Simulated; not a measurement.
# WSeS (model structure) sheet: optical absorption, part 2 of 2

A sheet has no bulk dielectric constant, so the results for WSeS (model structure) are given per area. The cell was made here by substitution or stacking, whether or not such a phase is known.

DFT, PBE, plane-wave PAW, default files, scalar-relativistic, independent-particle optical response without local fields.

So far: Starting point; Relaxation.

**3. Ground state and bands**

The self-consistent density comes first; it also tells whether there is a gap, which decides the occupations and the need for a Drude term.

This step: DFT, PBE, plane-wave PAW, default files, scalar-relativistic, ground state.

input.yaml

```yaml
crystal:
  lattice:
    - [3.2518854072, -2.8e-09, 0.0]
    - [-1.6259427011, 2.8162153742, 0.0]
    - [0.0, 0.0, 30.276815125]
  atoms:
    - { symbol: W, position: [0.0, 0.0, 0.3139007477] }
    - { symbol: Se, position: [0.3333333333, 0.6666666667, 0.3704825065] }
    - { symbol: S, position: [0.3333333333, 0.6666666667, 0.2631239351] }
  periodic: [true, true, false]
kpoints:
  mp_grid: { grid: [9, 9, 1] }
  band_path:
    path:
      - [0.0, 0.0, 0.0]
      - [0.5, 0.0, 0.0]
      - [0.33333333, 0.33333333, 0.0]
      - [0.0, 0.0, 0.0]
    npoints: 20
scf:
  occupations: { method: fermi_dirac, width: 0.05 }
  n_extra_bands: 7
hamiltonian:
  xc: pbe
  pseudopotentials: { kind: paw }
output:
  forces: true
  stress: true
  populations: true
  write_bands: true
  write_density: true
  write_potential: true
  elf: true
  volumetric_format: npy
```

Started as:

```console
> dft run input.yaml --threads 4 --pin off --max-ram 8192MiB --backend cpu --events-out ev --progress --plain --runs-dir out
```

Numbers of over 12 decimals in the logs are rounded to 6 here.

Log:

```text
[...]
Crystal: 3 atoms, lattice volume = 277.275 Å³
Basis set: ecut = 420 eV, 5525 PW (Γ), exchange–correlation on 48×48×432 points (8 copies of the dense FFT grid, shifted against one another)
Bands: 25, of which v1, the nominal top of the filled ones, is band 18 counted from 1 (17 counted from 0)
Symmetry: 6 space group operations
[...]
k-points: 12 of 81 (time reversal used)
[...]
SCF iter   1: F=—  HF=-16758.017824 eV  |F-HF|=—  |Δ(HF+E_count)|=         —  Δρ=2.66e-3  dr2=1.07e-1  ethr=1.77e-3  ⟨swp⟩=15.5  Hψ=2565  notcnv=0  defer=1
[...]
SCF iter   9: F=-16758.018209 eV  HF=-16758.018209 eV  |F-HF|=5.95e-9  |Δ(HF+E_count)|=   1.25e-7  Δρ=2.51e-6  dr2=4.34e-8  ethr=2.78e-10  ⟨swp⟩=28.3  Hψ=3350  notcnv=0
SCF 1 converged in 9 iterations: F = -16758.018209 eV  dr2 = 4.34e-8
[...]
NSCF: frozen V_eff on 61 k-points
WARN: The output density's exchange-correlation potential varies sharply where the density is thin. Do not read a vacuum level from v_tot or v_xc, or from such a field of the output density. On a cell that repeats whose density bears no net charge and no dipole along the vacuum's axis use v_es (v_loc + v_h of the components); under efield.dipole_correction with no amplitude use v_es + v_field, which holds any externa [...]
SCF converged after 9 iterations
Free energy (F): -16758.018209 eV
[...]
Internal energy: -16758.018209 eV  (E = F + TS)
E sigma→0 (E₀):  -16758.018209 eV
Fermi energy:    -4.571040 eV
[...]
--- Forces (eV/Å), atoms counted from 1 ---
  atom   1  W     -0.00000000    -0.00000000    -0.00359438
  atom   2  Se     0.00000000     0.00000000    -0.00122539
  atom   3  S      0.00000000    -0.00000000     0.00481124
  max |Σ_I F_I| component: 8.53e-6 eV/Å
--- 2D stress c σ (N/m, compression-positive) ---
        0.028089      -0.000000       0.000000
       -0.000000       0.028089       0.000000
        0.000000       0.000000       0.000000
  P = ½ c Tr σ = 0.0281 N/m
--- Band table (eV; the first three rows and the last of 12) ---
  k-point 0: bands = [... 14 lower, -7.6281, -6.6932, -6.6932, -5.4850, -2.5195, -2.5195, -2.2852, -2.2852, ... 3 higher]
  k-point 1: bands = [... 14 lower, -7.9373, -6.9356, -6.7232, -5.5796, -2.9064, -2.6789, -2.5267, -2.1559, ... 3 higher]
  k-point 2: bands = [... 14 lower, -7.9292, -7.1040, -7.0235, -6.0571, -3.3723, -2.8725, -2.4974, -1.5502, ... 3 higher]
  k-point 11: bands = [... 14 lower, -9.2027, -8.6572, -7.7333, -5.4238, -3.7248, -2.3219, -1.6775, -0.2448, ... 3 higher]
  the weakly bound empty levels are not read free of the cell's end (no_gap_told)
--- Löwdin populations: 3 sites ---
  site symbol       q [e]
     0      W     13.5572
     1     Se     16.0903
     2      S      6.1281
  spilling = 0.006233 (of n_electrons = 36.000000)
```

Elapsed: 7.5 s, on 4 threads of Arm Neoverse V2, shared host; peak memory 0.66 GiB; 28 s of CPU time.

Read-outs, printed or worked out from the files:

```
free energy                  : -16758.0182 eV
Fermi energy                 : -4.571 eV
gap by band count            : 1.699 eV
electrons                    : 36
symmetry operations          : 6
gap on the path              : 1.699 eV
least direct gap on the path : 1.699 eV
```

There is a gap, 1.70 eV on the path, so no carriers' term is needed.

The electronic bands at the labelled points (eV, zero at the Fermi level; v1 is the highest filled band, c1 the lowest empty one):

```csv
point,v4,v3,v2,v1,c1,c2,c3,c4
Γ,-3.06,-2.12,-2.12,-0.91,2.05,2.05,2.29,2.29
M,-4.04,-2.97,-1.88,-1.75,1.76,2.10,2.97,3.69
K,-4.63,-4.09,-3.16,-0.85,0.85,2.25,2.89,4.33
Γ,-3.06,-2.12,-2.12,-0.91,2.05,2.05,2.29,2.29
```

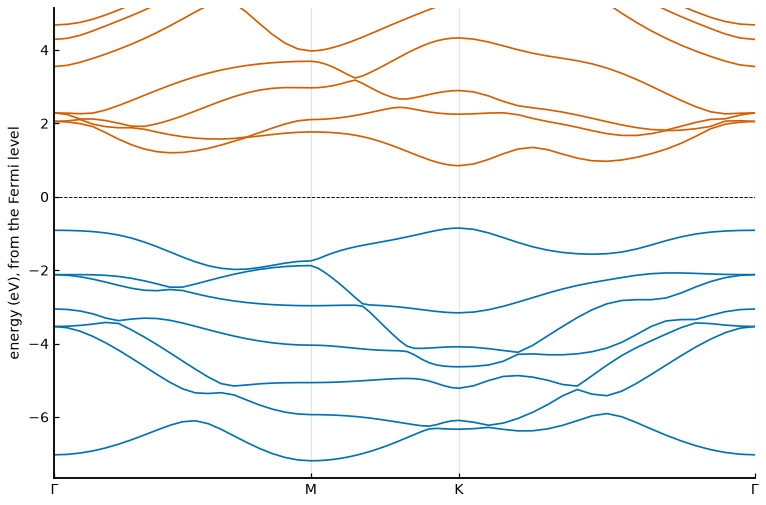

Electronic bands along the path; lines of filled and empty bands in two colours.

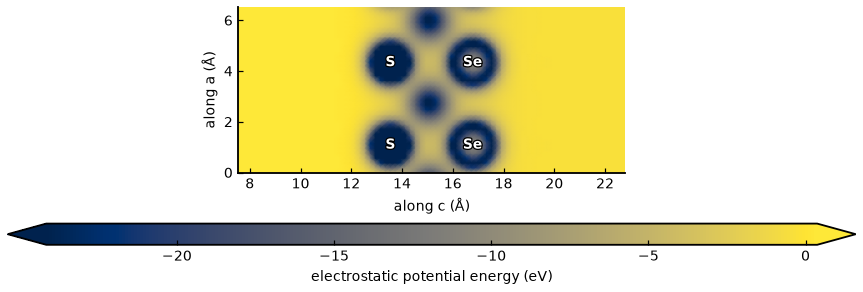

Electrostatic potential energy in the ca plane at fractional y = 0.667, with atoms of Se and S within 0.2 Å of it. With pseudopotentials it is smooth inside the atoms' cores, unlike the true potential. The far vacuum is left out of the map.

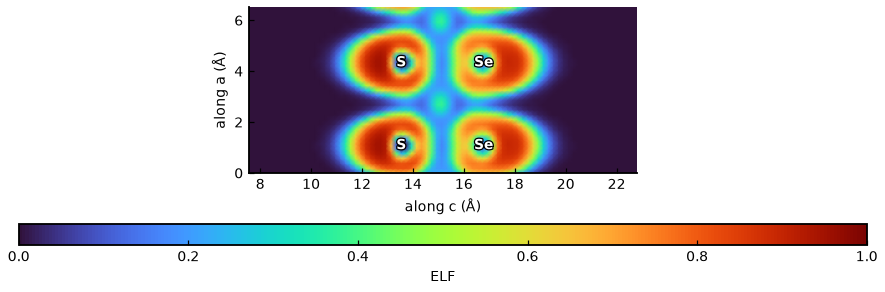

ELF in the ca plane at fractional y = 0.667, with atoms of Se and S within 0.2 Å of it. It is the smooth field of the valence electrons, not physical close to the nuclei. The far vacuum is left out of the map.

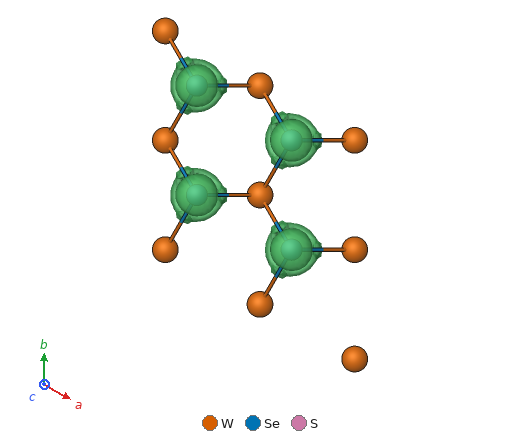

Surface of ELF = 0.85. 2×2×1 cells are drawn. Bonds to atoms that aren't drawn are left out. S lies hidden behind other atoms in this view.

**4. Spectrum**

With the density converged, the vertical transitions are summed over the zone.

This step: DFT, PBE, plane-wave PAW, default files, scalar-relativistic, independent-particle optical response without local fields.

input.yaml, the sections that differ from step 3:

```yaml
kpoints:
  mp_grid: { grid: [9, 9, 1] }
scf:
  occupations: { method: fixed }
output:
  optics:
    e_range: [0, 15]
    de: 0.05
    sigma: 0.1
    nscf_kmesh: { grid: [18, 18, 1] }
    bands: { spectra_wanted_up_to: 15 }
# crystal, hamiltonian: as in step 3
```

Log:

```text
[...]
Crystal: 3 atoms, lattice volume = 277.275 Å³
Basis set: ecut = 420 eV, 5525 PW (Γ)
Bands: 22, of which v1, the nominal top of the filled ones, is band 18 counted from 1 (17 counted from 0)
Symmetry: 6 space group operations
[...]
k-points: 12 of 81 (time reversal used)
[...]
SCF iter   1: F=—  HF=-16758.018053 eV  |F-HF|=—  |Δ(HF+E_count)|=         —  Δρ=2.67e-3  dr2=1.09e-1  ethr=1.77e-3  ⟨swp⟩=7.2  Hψ=1422  notcnv=0  defer=22
[...]
SCF iter  13: F=-16758.018199 eV  HF=-16758.018199 eV  |F-HF|=7.28e-12  |Δ(HF+E_count)|=  4.37e-11  Δρ=1.05e-8  dr2=1.19e-12  ethr=1.00e-12  ⟨swp⟩=2.9  Hψ=553  notcnv=0
SCF 1 converged in 13 iterations: F = -16758.018199 eV  dr2 = 1.19e-12
[...]
output.optics: what the bands over the 69 summed would add to eps1, eps2 and the energy-loss function is held between a lower and an upper bound (7 Lanczos steps). eps1, eps2 and their loss function (loss_summed_bands) are given on every row as the summed bands alone make them. Along an axis, on a row where the two bounds hold the loss function to about 1 % of the greater of itself and 0.5 % of |1/eps|, its cell (loss_completed) is given, with the completed eps1 and eps2 that it is formed of (a cell that is left empty reads nan in the table and null in the record). The two bounds hold it so along every axis on all 301 rows up to 15.000 eV. [rest of the remark cut]
SCF converged after 13 iterations
Free energy (F): -16758.018199 eV
[...]
Internal energy: -16758.018199 eV  (E = F + TS)
E sigma→0 (E₀):  -16758.018199 eV
Fermi energy:    -5.423485 eV
[...]
--- Band table (eV; the first three rows and the last of 12) ---
  k-point 0: bands = [... 14 lower, -7.6278, -6.6929, -6.6929, -5.4846, -2.5192, -2.5192, -2.2849, -2.2849]
  k-point 1: bands = [... 14 lower, -7.9370, -6.9353, -6.7229, -5.5793, -2.9060, -2.6785, -2.5263, -2.1556]
  k-point 2: bands = [... 14 lower, -7.9288, -7.1037, -7.0232, -6.0568, -3.3719, -2.8721, -2.4971, -1.5499]
  k-point 11: bands = [... 14 lower, -9.2024, -8.6569, -7.7330, -5.4235, -3.7244, -2.3216, -1.6772, -0.2445]
```

Wall time 63 s (4 threads); peak memory 1.4 GiB; 4.1 min of CPU time.

This step gave:

* static polarisability along x: 7.146 Å
* onset (0.5 % absorbance, or the direct gap if higher): 1.699 eV
* strongest absorbance peak: 4.020 eV
* peak absorbance: 20.63 %
* least direct gap on the mesh: 1.699 eV
* bands summed: 69
* spectra valid up to: 21.88 eV
* program's estimate of the k-sum error in Im epsilon: 0.11 %
* electrons in the f-sum: 22.39

The absorbance of the free sheet, E ∥ x or y has structure finer than the step of the table below, so its rows give means over 1 eV, whole bins alone (the curve runs from 0 to 15 eV). Peaks (eV: height): 3.0: 20.3, 4.0: 20.6, 5.3: 17.9, 6.4: 18.9, 7.0: 18.1, 8.2: 11.2, 10.9: 14.9.

Absorbance of the free sheet, E ∥ x or y against photon energy; means over each step:

```csv
photon energy (eV),"absorbance of the free sheet, E ∥ x or y (%)"
1,2.9e-4
2,4.15
3,16.8
4,17.0
5,15.1
6,15.9
7,13.1
8,10.1
9,9.96
10,12.2
11,13.3
12,10.7
13,9.56
14,7.82
```

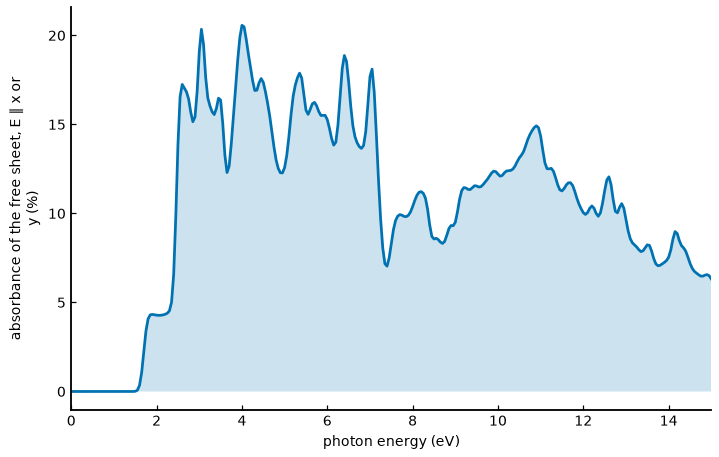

Absorbance of the free sheet, E ∥ x or y against photon energy.

The Im polarisability per area, E ∥ x or y has structure finer than the step of the table below, so its rows give means over 1 eV, whole bins alone (the curve runs from 0 to 15 eV). Peaks (eV: height): 2.6: 12.8, 3.0: 13.4, 4.0: 10.3, 5.3: 6.47, 6.4: 5.79.

Im polarisability per area, E ∥ x or y against photon energy; means over each step:

```csv
photon energy (eV),"Im polarisability per area, E ∥ x or y (Å)"
1,3.1e-4
2,3.28
3,10.8
4,8.14
5,5.68
6,5.01
7,3.50
8,2.21
9,1.93
10,2.19
11,2.22
12,1.58
13,1.29
14,0.957
```

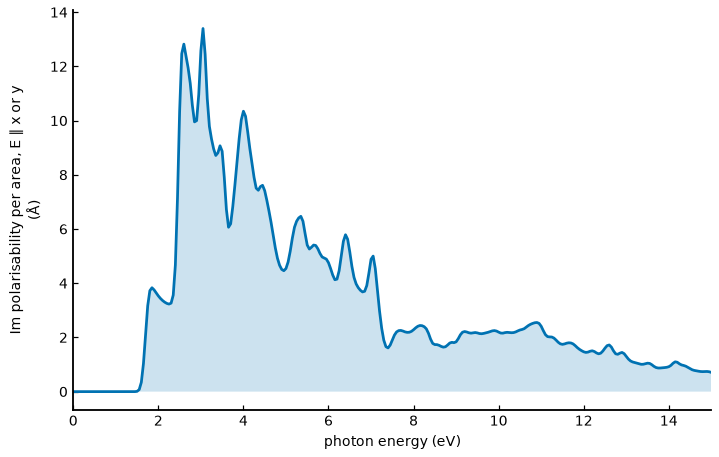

Im polarisability per area, E ∥ x or y, plotted against photon energy.

The Re polarisability per area, E ∥ x or y by photon energy:

```csv
photon energy (eV),"Re polarisability per area, E ∥ x or y (Å)"
0,7.15
1,7.93
2,9.88
3,6.84
4,1.96
5,0.402
6,-1.27
7,-1.64
8,-1.04
9,-0.460
10,-0.778
11,-1.47
12,-1.39
13,-1.60
14,-1.09
15,-1.19
```

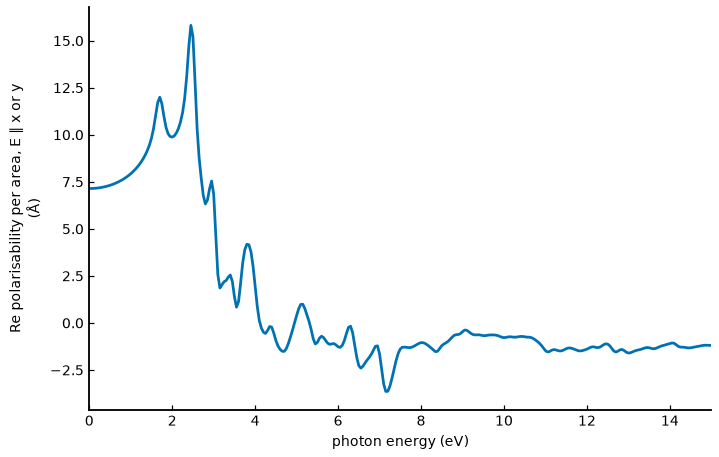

Re polarisability per area, E ∥ x or y against photon energy.

**5. Static response with local fields**

Perturbation theory gives the static response with local fields and the functional's kernel, and it needs no empty bands.

This step: DFT, PBE, plane-wave PAW, default files, scalar-relativistic, static field response by perturbation theory with local fields.

Edit input.yaml of step 4 so:

```diff
@@ -17,8 +17,2 @@
   pseudopotentials: { kind: paw }
-output:
-  optics:
-    e_range: [0, 15]
-    de: 0.05
-    sigma: 0.1
-    nscf_kmesh: { grid: [18, 18, 1] }
-    bands: { spectra_wanted_up_to: 15 }
+dielectric: {}
```

Log:

```text
[...]
Crystal: 3 atoms, lattice volume = 277.275 Å³
Basis set: ecut = 420 eV, 5525 PW (Γ), exchange–correlation on 48×48×432 points (8 copies of the dense FFT grid, shifted against one another)
Bands: 22, of which v1, the nominal top of the filled ones, is band 18 counted from 1 (17 counted from 0)
Symmetry: 6 space group operations
k-points: 25 of 81 (irreducible under 2 space group operations, time reversal used)
[...]
SCF iter   1: F=—  HF=-16758.017789 eV  |F-HF|=—  |Δ(HF+E_count)|=         —  Δρ=2.66e-3  dr2=1.08e-1  ethr=1.77e-3  ⟨swp⟩=7.3  Hψ=2981  notcnv=0  defer=46
[...]
SCF iter  11: F=-16758.018209 eV  HF=-16758.018209 eV  |F-HF|=8.73e-11  |Δ(HF+E_count)|=  2.11e-10  Δρ=5.71e-8  dr2=3.44e-11  ethr=1.00e-12  ⟨swp⟩=12.4  Hψ=3093  notcnv=0
SCF 1 converged in 11 iterations: F = -16758.018209 eV  dr2 = 3.44e-11
[...]
DFPT response loops at Γ: preconditioner auto → none (the input reference at scf.mixing.eps_inf says where Resta's filter doesn't serve); β = 0.50; Broyden in place of MSR1
── the response to a field inside a basis, on 12×12×1 k-points: an SCF that follows is theirs, and a resumed run solves both again ──
Bands: 19, of which v1, the nominal top of the filled ones, is band 18 counted from 1 (17 counted from 0)
k-points: 42
[...]
Eigensolver: Dense (42 Hₖ)
SCF iter   1: F=—  HF=-16758.008879 eV  |F-HF|=—  |Δ(HF+E_count)|=         —  Δρ=8.85e-5  dr2=4.66e-6  ethr=1.00e-1
[...]
SCF iter   4: F=-16758.008885 eV  HF=-16758.008885 eV  |F-HF|=3.63e-8  |Δ(HF+E_count)|=   9.15e-8  Δρ=2.64e-6  dr2=5.20e-8  ethr=2.30e-9
SCF 1 converged in 4 iterations: F = -16758.008885 eV  dr2 = 5.20e-8
[...]
SCF converged after 11 iterations
Free energy (F): -16758.018209 eV
[...]
Internal energy: -16758.018209 eV  (E = F + TS)
E sigma→0 (E₀):  -16758.018209 eV
Fermi energy:    -5.423651 eV
[...]
--- Band table (eV; the first three rows and the last of 25) ---
  k-point 0: bands = [... 14 lower, -7.6279, -6.6931, -6.6931, -5.4848, -2.5193, -2.5193, -2.2850, -2.2850]
  k-point 1: bands = [... 14 lower, -7.9372, -6.9355, -6.7231, -5.5795, -2.9063, -2.6787, -2.5265, -2.1557]
  k-point 2: bands = [... 14 lower, -7.9290, -7.1039, -7.0233, -6.0569, -3.3721, -2.8723, -2.4973, -1.5501]
  k-point 24: bands = [... 14 lower, -8.8781, -8.1897, -7.1212, -6.0704, -3.3662, -2.5696, -2.2417, -0.7794]
--- Dielectric response (ions clamped): 3 representative field directions + reference, inside a basis on a mesh of 144 k-points (Σ response iterations 21) ---
  ε∞ (high-frequency dielectric tensor):
        3.832250     0.000000     0.000000
        0.000000     3.832250    -0.000000
        0.000000    -0.000000     1.176220
  α∞ (the layer's polarisability for a field applied outside it; Å, Gaussian; ε∞ is over the cell's 30.277 Å):
        6.823888     0.000000     0.000000
        0.000000     6.823888    -0.000000
        0.000000    -0.000000     0.424577
  Born effective charges Z* (e; rows j = field, columns β = displacement):
    site 0:
        -0.84839   -0.00000   -0.00000
        -0.00000   -0.84839    0.00000
        -0.00000    0.00000   -0.05930
    site 1:
         0.69344    0.00000   -0.00000
         0.00000    0.69344   -0.00000
        -0.00000   -0.00000    0.03739
    site 2:
         0.15495    0.00000    0.00000
         0.00000    0.15495    0.00000
         0.00000   -0.00000    0.02192
  Z* charge neutrality: 9.711e-4 e pre-enforcement
  solved inside a basis spanned on kpoints, on 12×12×1 k-points transformed towards the longest dipole: ε∞ is read to err by 1.1e-2, Z* by 1.7e-2 e (field_mesh: kpoints solves on kpoints); Z* is corrected for what the basis lacks
```

Elapsed: 42 s, on 4 threads; peak memory 1.2 GiB.

This step gave:

```
static polarisability along x : 6.824 Å
```

Polarisability per area with local fields (Å):

```
6.82 0.00 0.00
0.00 6.82 0.00
0.00 0.00 0.42
```

Diagonal elements. Born, by row:

```csv
atom,Z*xx (e),Z*yy (e),Z*zz (e)
W1,-0.848,-0.848,-0.059
Se2,0.693,0.693,0.037
S3,0.155,0.155,0.022
```

The principal values of the polarisability per area with local fields are 0.42, 6.82 and 6.82 Å.

**6. Results**

| Item | Value |
| --- | --- |
| gap on the path | 1.70 eV |
| least direct gap on the path | 1.70 eV |
| static polarisability along x | 7.15 Å |
| onset (0.5 % absorbance, or the direct gap if higher) | 1.70 eV |
| strongest absorbance peak | 4.02 eV |
| peak absorbance | 20.6 % |
| static polarisability along x (static response with local fields) | 6.82 Å |

In words: At this level (PBE, independent particles) the WSeS sheet has a static in-plane polarisability of 7.15 Å (6.82 Å with local fields) and absorbs 4.4 % of green light at normal incidence. The gap on the path is direct, 1.70 eV. Lines 0.1 eV wide carry a tail of absorption under the direct gap, past the threshold already at 1.61 eV. In the base run the highest peak of the absorbance is 20.6 % of normally incident light, at 4.02 eV (E ∥ x, up to 15 eV). With local fields and the functional's kernel the static response is 6.82 against 7.15 for independent particles (-5 %). In the base spectrum excitons and phonon-assisted transitions are missing, and so are local fields; PBE gaps are as a rule too small, which pulls the onset down and the polarisability up. In the base run ε includes the program's bounded estimate of what the bands above those summed add. Spin-orbit coupling is left out although heavy atoms are present. In the base run the cell is 30.3 Å high, and the in-plane polarisability is (ε − 1) times that height over 4π; a run in another cell uses its own height.

[Logs are printed without paths, hosts, clocks, repeated set-up lines and the standing remarks that a program may print on its own settings, such as how far it seeks lower states.]

[Hosts, paths, dates, database ids (printed as entryN), source tags and the programs' standing remarks are cut or masked in the printed files.]
